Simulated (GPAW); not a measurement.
**Optical response of GaN**

Wanted: where GaN starts to absorb, how strongly, and its refractive index. The cell comes from an older database entry, whose edges can differ from later determinations, mostly by under a per cent.

Method: DFT, PBE, plane-wave PAW (GPAW data sets), scalar-relativistic, RPA, optical limit, in GPAW 26.7.0.

The database entry behind the starting cell differs from later determinations by our own check (about 0.3 % short, ideal inner coordinate), so it need not match the best structure at ambient conditions.

**1. Starting point**

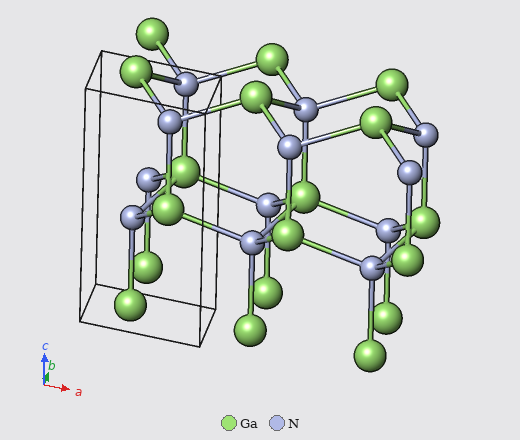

The cell as given, slightly off an axis (gallium green, nitrogen light blue). 3×2×1 cells are drawn. Some periodic images of atoms are drawn too.

**2. Ground state**

First the ground state: is it a metal or has it a gap?

This step: DFT, PBE, plane-wave PAW (GPAW data sets), scalar-relativistic, ground state (GPAW 26.7.0).

Contents of gs.py:

```python
from ase import Atoms
from ase.dft.bandgap import bandgap
from gpaw import GPAW, PW, FermiDirac

atoms = Atoms(['Ga', 'Ga', 'N', 'N'],
              cell=[[3.180000000000, 0.000000000000, 0.000000000000],
                    [-1.590000000000, 2.753960784000, 0.000000000000],
                    [0.000000000000, 0.000000000000, 5.166000000000]],
              scaled_positions=[[0.666666666700, 0.333333333300, 0.500000000000],
                                [0.333333333300, 0.666666666700, 0.000000000000],
                                [0.666666666700, 0.333333333300, 0.875000000000],
                                [0.333333333300, 0.666666666700, 0.375000000000]],
              pbc=[True, True, True])
atoms.calc = GPAW(mode=PW(500), xc='PBE', kpts={'size': (12, 12, 5), 'gamma': True},
                  occupations=FermiDirac(0.05), maxiter=150, txt='gs.txt')
print('energy (eV)', atoms.get_potential_energy())
print('Fermi level (eV)', atoms.calc.get_fermi_level())
print('valence electrons', atoms.calc.get_number_of_electrons())
print('gap (eV)', bandgap(atoms.calc, output=None)[0])
print('direct gap (eV)', bandgap(atoms.calc, direct=True, output=None)[0])
atoms.calc.write('gs.gpw')
```

Launch:

```sh
$ OMP_NUM_THREADS=1 python gs.py
```

Numbers of over 12 decimals in the logs are rounded to 6 here.

What it wrote:

```text
__  _  _
 | _ |_)|_||  |
 |__||  | ||/\| - 26.7.0

Versions:
  Python: 3.12.14
  ASE:    3.29.0
  Numpy:  2.5.5
  Scipy:  1.18.1
  Libxc:  7.0.0

Input parameters:
  mode=PW(ecut=500.0),
  kpts=MonkhorstPack(size=(12, 12, 5), gamma=True),
  maxiter=150,
  occupations=Occupations(name='fermi-dirac', width=0.05, fixmagmom=False),
  xc=XC(name='PBE')

Diagonalizing LCAO Hamiltonian
Converting LCAO to pw mode

           N

           Ga
        N

        Ga

Atoms  # Å, Bohr magnetons
|   | symbol |         x |        y |        z |    initial magnetic moments |
| 0 |     Ga |  1.590000 | 0.917987 | 2.583000 | ( 0.0000,  0.0000,  0.0000) |
| 1 |     Ga | -0.000000 | 1.835974 | 0.000000 | ( 0.0000,  0.0000,  0.0000) |
| 2 |      N |  1.590000 | 0.917987 | 4.520250 | ( 0.0000,  0.0000,  0.0000) |
| 3 |      N | -0.000000 | 1.835974 | 1.937250 | ( 0.0000,  0.0000,  0.0000) |

Unit cell  # Å
| periodic |         x |        y |        z |  lengths |     angles |
|      yes |  3.180000 | 0.000000 | 0.000000 | 3.180000 |  90.000000 |
|      yes | -1.590000 | 2.753961 | 0.000000 | 3.180000 |  90.000000 |
|      yes |  0.000000 | 0.000000 | 5.166000 | 5.166000 | 120.000000 |

Number of symmetries: 6
Symmetry operations  # r_c * U_cc + t_c -> r_c
|   | kind |            matrix            |
| 0 |  σ   |  1, 1, 0,  0,-1, 0,  0, 0, 1 |
| 1 |  E   |  1, 0, 0,  0, 1, 0,  0, 0, 1 |
| 2 |  C3  |  0, 1, 0, -1,-1, 0,  0, 0, 1 |
| 3 |  σ   |  0,-1, 0, -1, 0, 0,  0, 0, 1 |
| 4 |  σ   | -1, 0, 0,  1, 1, 0,  0, 0, 1 |
| 5 |  C3  | -1,-1, 0,  1, 0, 0,  0, 0, 1 |

BZ-sampling:
  Number of BZ points: 720
  Number of IBZ points: 81

  Monkhorst-Pack size: [12, 12, 5]
  Monkhorst-Pack shift: [0.041667, 0.041667, 0.0]

K-points  # in reciprocal-cell coordinates
|     |                                coordinates |     weight |
|   0 | ( -0.00000000,  -0.00000000,   0.00000000) | 0.00138889 |
|   1 | ( -0.00000000,  -0.00000000,   0.20000000) | 0.00277778 |
|   2 | ( -0.00000000,  -0.00000000,   0.40000000) | 0.00277778 |
|   3 | (  0.08333333,  -0.00000000,  -0.40000000) | 0.00833333 |
|   4 | (  0.08333333,  -0.00000000,  -0.20000000) | 0.00833333 |
|   5 | (  0.08333333,  -0.00000000,   0.00000000) | 0.00833333 |
|   6 | (  0.08333333,  -0.00000000,   0.20000000) | 0.00833333 |
|   7 | (  0.08333333,  -0.00000000,   0.40000000) | 0.00833333 |
|   8 | (  0.16666667,  -0.08333333,   0.00000000) | 0.00833333 |
|   9 | (  0.16666667,  -0.08333333,   0.20000000) | 0.01666667 |
| ... |                                            |            |
|  80 | (  0.50000000,   0.50000000,   0.40000000) | 0.00833333 |

Plane wave coefficients: 1170
Cutoff: 500.0 eV

Spin-components: 1 (collinear spins)
Bands:           14
Projectors:      20
Spin-degeneracy: 2
Datatype:        complex128

Parallelization:
  kpt:    1
  domain: 1
  band:   1

Density:
  Valence electrons: 16.0
  Components: 1
  Grid points: [18 18 27]
  Charge: 0.0  # |e|

Potential:
  Grid points: [18 18 27]

species:
  Ga:
    name:    Gallium
    id:
    Z:       31.0
    valence: 3
    core:    28
    charge:  0.0  # [|e|]
    compensation charges:
      type: gauss
      rc: 0.37  # [Å]
      lmax: 2
    cutoffs:
      filter: 2.06  # [Å]
      core: 4.17  # [Å]
    projectors
    | kind |    occ | energy [eV] | rcut [Å] |
    |   4s |  2.000 |      -8.945 |    1.164 |
    |   4p |  1.000 |      -2.580 |    1.164 |
    |    s |        |      18.266 |    1.164 |
    |    p |        |      24.631 |    1.164 |
    |    d |        |       0.000 |    1.164 |

    Using partial waves for Ga as LCAO basis

  N:
    name:    Nitrogen
    id:
    Z:       7.0
    valence: 5
    core:    2
    charge:  0.0  # [|e|]
    compensation charges:
      type: gauss
      rc: 0.18  # [Å]
      lmax: 2
    cutoffs:
      filter: 1.11  # [Å]
      core: 0.96  # [Å]
    projectors
    | kind |    occ | energy [eV] | rcut [Å] |
    |   2s |  2.000 |     -18.583 |    0.603 |
    |   2p |  3.000 |      -7.089 |    0.529 |
    |    s |        |       8.629 |    0.603 |
    |    p |        |      20.123 |    0.529 |
    |    d |        |       0.000 |    0.577 |

    Using partial waves for N as LCAO basis

Reference energy: -108732.786066  # eV

eigensolver:
  PPCG
  Converge bands: occupied
  niter=2

density mixing:
  MSR1-Mixer
  Pratt-step length: 0.05
  Maximum mixing coefficient: 0.75
  Old densities: 10
  SVD Regularization: 0.005
  Good broyden scale: 1.0
  Trust region scale: 1.0
  Backstep threshold: 4.0
  History deletion threshold: 6.0
  Fourier metric: weight=20.0, sigma=0.015

occupation numbers:
  Fermi-Dirac:
    width: 0.0500  # eV

poisson solver:
  ecut: 4000.0  # eV

xc functional:
  name: PBE with 2 nearest neighbor stencil

convergence criteria:
- Maximum [total energy] change in last 3 cyles: 0.0005 eV / valence electron
- Maximum integral of absolute [dens]ity change: 0.0001 electrons / valence electron
- Maximum integral of absolute [eigenst]ate change: 4e-08 eV^2 / valence electron
maximum number of iterations: 150

SCF iterations
|iter     |      energy | eigst |  dens |
|iter:   1||  -26.264149 | -0.32 |       |
|iter:   2||  -25.390421 | -1.70 | -0.57 |
|iter:   3||  -22.964176 | -0.35 | -0.63 |
|iter:   4||  -22.961399 | -2.40 | -1.29 |
|iter:   5||  -22.961094c| -3.36 | -1.59 |
|iter:   6||  -22.961175c| -5.03 | -2.84 |
|iter:   7||  -22.961201c| -5.80 | -3.18 |
|iter:   8||  -22.961199c| -6.40 | -3.77 |
|iter:   9||  -22.961199c| -8.08c| -4.47c|

Converged in 9 steps
SCF loop duration: 23.949 s (2.661 s/step)
Energy contributions relative to reference atoms: (reference = -108732.786066)

Energy contributions:
  Kinetic:          65.306913
  Coulomb:         -55.447928
  Zero:              0.000384
  External:          0.000000
  Xc:              -32.820568
  Entropy:          -0.000000
  Spinorbit:         0.000000
  ----------------------------
  Free energy:     -22.961199
  Extrapolated:    -22.961199

dipole moment: (-0.000054, -0.000022, -11.563227)  # |e|*Ang

Fermi level: 7.563
Eigenvalues  # (at kpt = [-0.000, -0.000, 0.000])
| band index |      eig [eV] | occ [0-2] |
|          0 |        -9.505 |     2.000 |
|          1 |        -7.144 |     2.000 |
|          2 |        -0.523 |     2.000 |
|          3 |         5.536 |     2.000 |
|          4 |         5.536 |     2.000 |
|          5 |         6.545 |     2.000 |
|          6 |         6.631 |     2.000 |
|          7 |         6.631 |     2.000 |
|          8 |         8.574 |     0.000 |
|          9 |        10.945 |     0.000 |
|         10 |        15.981 |     0.000 |
|         11 |        16.578 |     0.000 |
|         12 |        16.578 |     0.000 |
|         13 |        17.518 |     0.000 |

Gap: 1.943 eV
Transition (v -> c):
  (s=0, k=0, n=7, [-0.00, -0.00, 0.00]) -> (s=0, k=0, n=8, [-0.00, -0.00, 0.00])
No difference between direct/indirect transitions

--- standard output ---
energy (eV) -22.961199
Fermi level (eV) 7.563436
valence electrons 16.0
gap (eV) 1.943123
direct gap (eV) 1.943123
```

Run time: 26 s. Hardware: 1 thread of Arm Neoverse V1, shared host; peak memory 0.17 GiB.

This step gave:

- energy: -22.96 eV
- Fermi energy: 7.563 eV
- gap on the k-mesh: 1.943 eV
- direct gap on the mesh: 1.943 eV
- electrons: 16

There is a gap, 1.94 eV on this mesh (points off the mesh can give less), so no carriers' term is needed.

**3. Bands for the response**

The response needs many more empty bands than the density does.

This step: DFT, PBE, plane-wave PAW (GPAW data sets), scalar-relativistic, bands at fixed density (GPAW 26.7.0).

Contents of nscf.py:

```python
from ase.dft.bandgap import bandgap
from gpaw import GPAW, FermiDirac

calc = GPAW('gs.gpw').fixed_density(kpts={'size': (15, 15, 8), 'gamma': True}, nbands=53, convergence={'bands': 47},
                                    occupations=FermiDirac(0.001), txt='nscf.txt')
print('gap (eV)', bandgap(calc, output=None)[0])
print('direct gap (eV)', bandgap(calc, direct=True, output=None)[0])
print('top band over the Fermi level (eV)', min(calc.get_eigenvalues(kpt=k)[46] for k in range(len(calc.get_ibz_k_points()))) - calc.get_fermi_level())
calc.write('full.gpw', mode='all')
```

Launch:

```sh
$ OMP_NUM_THREADS=1 python nscf.py
```

What it wrote:

```text
Diagonalizing LCAO Hamiltonian
Converting LCAO to pw mode
convergence criteria:
- Maximum integral of absolute [eigenst]ate change: 4e-08 eV^2 / valence electron
maximum number of iterations: 150

SCF iterations
|iter     |      energy | eigst |  dens |
|iter:   1||             | +3.81 |       |
|iter:   2||             | +2.51 |       |
|iter:   3||             | +1.31 |       |
|iter:   4||             | -0.17 |       |
|iter:   5||             | -1.39 |       |
|iter:   6||             | -2.62 |       |
|iter:   7||             | -3.57 |       |
|iter:   8||             | -4.62 |       |
|iter:   9||             | -5.36 |       |
|iter:  10||             | -6.22 |       |
|iter:  11||             | -6.82 |       |
|iter:  12||             | -7.43c|       |
SCF steps: 12
  __  _  _
 | _ |_)|_||  |
 |__||  | ||/\| - 26.7.0

Versions:
  Python: 3.12.14
  ASE:    3.29.0
  Numpy:  2.5.5
  Scipy:  1.18.1
  Libxc:  7.0.0

Input parameters:
  mode=PW(ecut=500.0),
  convergence={'bands': 47},
  gpts=array([18, 18, 27]),
  kpts=MonkhorstPack(size=(15, 15, 8), gamma=True),
  maxiter=150,
  nbands=53,
  occupations=Occupations(name='fermi-dirac', width=0.001, fixmagmom=False),
  parallel={},
  xc=XC(name='PBE')

--- standard output ---
gap (eV) 1.943123
direct gap (eV) 1.943123
top band over the Fermi level (eV) 39.701462
```

The job ended after 4.4 min (1 thread; peak memory 0.39 GiB).

**4. Dielectric function, RPA**

Local fields let the induced charge screen the field inside the cell, which as a rule lowers ε, most along directions where the density is uneven.

This step: DFT, PBE, plane-wave PAW (GPAW data sets), scalar-relativistic, RPA, optical limit (GPAW 26.7.0).

Contents of df.py:

```python
from gpaw.response.df import DielectricFunction

df = DielectricFunction('full.gpw', frequencies={'type': 'nonlinear', 'domega0': 0.03, 'omega2': 8},
                        ecut=60,
                        eta=0.2,
                        nbands=47,
                        txt='df.txt')
for direction in ['x', 'z']:
    df.get_dielectric_function(xc='RPA', direction=direction, filename=f'df_{direction}.csv')
```

Launch:

```sh
$ OMP_NUM_THREADS=1 python df.py
```

What it wrote:

```text
Using integrator: PointIntegrator
NonLinearFrequencyDescriptor(from 0.000 to 62.602 eV, 493 points)
Nonperiodic BCs:  [False False False]
Using integrator: PointIntegrator
NonLinearFrequencyDescriptor(from 0.000 to 62.602 eV, 493 points)
Nonperiodic BCs:  [False False False]

Calculating chi0 body with:
    Ground state adapter containing:
    Number of spins: 1
    Number of kpoints: 1800
    Number of irreducible kpoints: 192
    Number of completely occupied states: 8
    Number of partially occupied states: 8

    Linear response parametrization:
    q_c: [0.0, 0.0, 0.0]
    Number of frequency points: 493
    Planewave cutoff: 60.0
    Number of bands: 47
    Number of planewaves: 43
    Broadening (eta): 0.2

Integrating chi0 body.

Symmetries of q_c:
    Direct symmetries (Uq -> q): 6
    Indirect symmetries (TUq -> q): 6
In total 12 allowed symmetries.

192 groups of equivalent kpoints. 89.333333% reduction.

Integral kind: spectral function

Calculating chi0 optical extensions with:
    Ground state adapter containing:
    Number of spins: 1
    Number of kpoints: 1800
    Number of irreducible kpoints: 192
    Number of completely occupied states: 8
    Number of partially occupied states: 8

    Linear response parametrization:
    Number of frequency points: 493
    Planewave cutoff: 60.0
    Number of bands: 47
    Number of planewaves: 43
    Broadening (eta): 0.2
Integrating chi0 head and wings.

Symmetries of q_c:
    Direct symmetries (Uq -> q): 6
    Indirect symmetries (TUq -> q): 6
In total 12 allowed symmetries.

192 groups of equivalent kpoints. 89.333333% reduction.

Integral kind: spectral function wings
```

Elapsed: 31 s, on 1 thread; peak memory 0.26 GiB.

Read-outs, printed or worked out from the files:

```
electronic dielectric constant ε∞, mean over x, y and z (by symmetry where fewer were run) : 5.562
main peak of Im epsilon, first axis                                                        : 8.139 eV
centre of weight of the strongest loss peak in the window                                  : 21.48 eV
```

The Im ε has structure finer than the step of the table below, so its rows give means over 2 eV, whole bins alone (the curve runs from 0 to 36 eV). Peaks (eV: height): E ∥ x 8.1: 6.88, 11.6: 5.01; E ∥ z 6.3: 8.28, 11.7: 6.46.

Values under the direct gap are tails of Lorentzian lines. Table of Im ε by photon energy; means over each step:

```tsv
photon energy (eV)	E ∥ x	E ∥ z
2	0.629	0.618
4	1.81	2.03
6	5.28	6.20
8	5.98	5.46
10	4.31	3.98
12	4.39	4.86
14	2.17	1.96
16	1.14	1.22
18	0.631	0.575
20	0.430	0.458
22	0.319	0.341
24	0.230	0.264
26	0.229	0.138
28	0.155	0.124
30	0.141	0.168
32	0.179	0.208
34	0.158	0.163
```

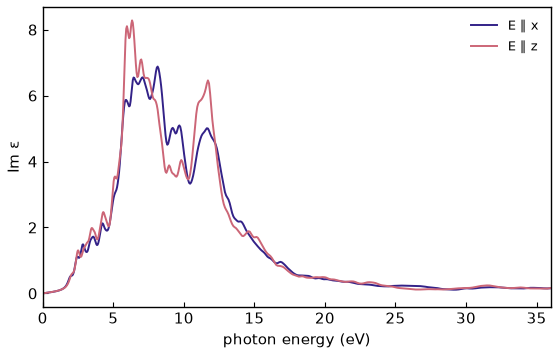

Im ε against photon energy.

Table of Re ε by photon energy:

```tsv
photon energy (eV)	E ∥ x	E ∥ z
0	5.51	5.67
2	6.17	6.46
4	6.48	6.77
6	6.00	6.37
8	2.62	0.898
10	-0.135	1.24
12	-0.696	-2.06
14	-1.22	-1.19
16	-0.901	-1.02
18	-0.448	-0.432
20	-0.0676	-0.0689
22	0.114	0.121
24	0.304	0.212
26	0.423	0.381
28	0.470	0.539
30	0.620	0.644
32	0.646	0.606
34	0.680	0.648
36	0.707	0.707
```

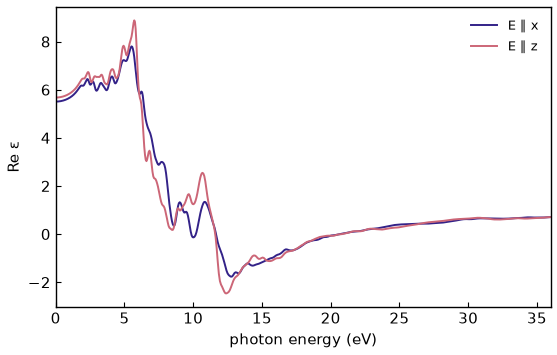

Re ε against photon energy.

Values under the direct gap are tails of Lorentzian lines. Loss function −Im 1/ε at q → 0 against energy loss; read off at these points:

```tsv
energy loss (eV)	E ∥ x	E ∥ z
0.0	0	0
2.0	0.0138	0.0129
4.0	0.0368	0.0371
6.0	0.0833	0.0765
8.0	0.130	0.168
10.0	0.233	0.236
12.0	0.207	0.162
14.0	0.349	0.386
16.0	0.545	0.486
18.0	1.09	1.14
20.0	2.27	2.01
21.3	2.72	2.72
22.0	2.76	2.49
24.0	1.55	2.32
26.0	0.995	0.829
28.0	0.640	0.407
30.0	0.373	0.369
32.0	0.412	0.519
34.0	0.311	0.389
36.0	0.296	0.306
```

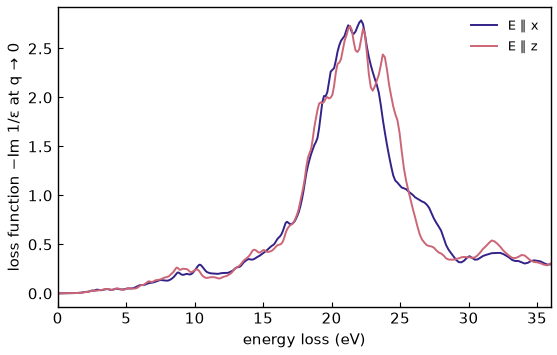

Loss function −Im 1/ε at q → 0 against energy loss.

Refractive index n and extinction k against photon energy:

```tsv
photon energy (eV)	n, E ∥ x	k, E ∥ x	n, E ∥ z	k, E ∥ z
0.0	2.35	0	2.38	0
2.5	2.50	0.220	2.56	0.254
5.0	2.74	0.518	2.84	0.576
7.5	2.18	1.37	2.07	1.57
10.0	1.44	1.49	1.62	1.18
12.5	1.17	1.73	0.974	1.84
15.0	0.621	1.25	0.700	1.22
17.5	0.402	0.887	0.370	0.866
20.0	0.428	0.501	0.460	0.530
22.5	0.501	0.282	0.503	0.297
25.0	0.653	0.176	0.558	0.164
27.5	0.686	0.131	0.718	0.0882
30.0	0.793	0.0959	0.809	0.101
32.5	0.807	0.110	0.790	0.114
35.0	0.835	0.0995	0.823	0.0906
```

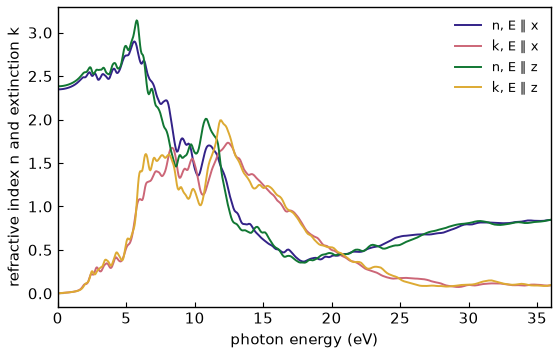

Refractive index n and extinction k against photon energy.

The reflectivity at normal incidence has structure finer than the step of the table below, so its rows give means over 2.5 eV, whole bins alone (the curve runs from 0 to 36 eV). Peaks (eV: height): E ∥ x 8.39: 32.2, 9.89: 30.3, 15.83: 41.4, 17.72: 42.0; E ∥ z 6.39: 32.8, 12.67: 47.0, 16.44: 45.5.

Reflectivity at normal incidence against photon energy; means over each step:

```tsv
photon energy (eV)	E ∥ x (%)	E ∥ z (%)
2.5	18.5	19.3
5.0	23.3	25.0
7.5	28.9	29.8
10.0	25.6	22.2
12.5	36.6	41.6
15.0	40.0	38.2
17.5	38.4	41.1
20.0	25.9	24.5
22.5	14.2	14.4
25.0	6.03	8.81
27.5	3.95	3.05
30.0	1.68	1.46
32.5	1.40	1.66
```

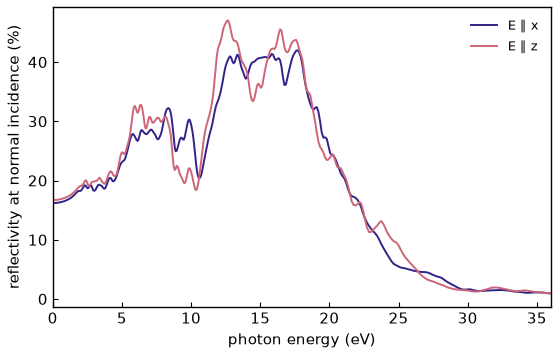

Reflectivity at normal incidence, plotted against photon energy.

At chosen wavelengths:

```tsv
wavelength (nm)	n x	k x	R (%) x	1/α x	n z	k z	R (%) z	1/α z
1550	2.37	0.011	16.5	11 µm	2.40	0.011	17.0	11 µm
800	2.44	0.037	17.5	1.7 µm	2.48	0.034	18.0	1.9 µm
532	2.54	0.183	19.2	231 nm	2.60	0.174	19.9	243 nm
450	2.53	0.272	19.2	132 nm	2.56	0.223	19.5	161 nm
405	2.47	0.257	18.3	125 nm	2.57	0.287	19.9	112 nm
365	2.51	0.323	19.3	90 nm	2.59	0.365	20.4	80 nm
193	2.62	1.246	28.5	12 nm	2.52	1.601	32.6	9.6 nm
```

Below the direct gap, k and the depth come from the tails of the Lorentzian lines, not from transitions.

Rows near the edge hang on the gap, which this functional as a rule makes too small, and phonon-assisted absorption is left out.

At 1064 nm the birefringence n(z) − n(x) is +0.036: the crystal is uniaxial positive at this level.

**5. What came out**

| Property | Result |
| --- | --- |
| electronic dielectric constant ε∞, mean over x, y and z (by symmetry where fewer were run) (RPA) | 5.56 |
| main peak of Im epsilon, first axis | 8.14 eV |
| centre of weight of the strongest loss peak in the window, first axis | 21.5 eV |

In words: At this level (PBE, RPA) GaN has a mean ε∞ = 5.56 and n = 2.37 at 1550 nm (E ∥ x), and Im ε peaks at 8.1 eV (E ∥ x). On the mesh the gap is 1.94 eV and the least direct gap 1.94 eV. Local fields change the static value along x from 5.78 to 5.51 (-5 %). Distinct maxima of Im ε, read by a parabola through the highest points, lie at 7.07 eV (6.6), 8.14 eV (6.9), 9.68 eV (5.1) and 11.66 eV (5.0) for E ∥ x. The static values by axis are 5.51 (x), 5.67 (z). At 1064 nm the birefringence n(z) − n(x) is +0.036: the crystal is uniaxial positive at this level. Excitons and phonon-assisted transitions are missing; PBE gaps are as a rule too small, which pulls the onset down and ε∞ up. The sum runs over mesh points, so small or evenly spaced maxima can still be ripples of the mesh.

[Machine, clock and banner lines and Python warnings are left out of the logs.]

[Logs are printed without paths, hosts, clocks, repeated set-up lines and the standing remarks that a program may print on its own settings, such as how far it seeks lower states.]

[Hosts, paths, dates, database ids (printed as entryN), source tags and the programs' standing remarks are cut or masked in the printed files.]
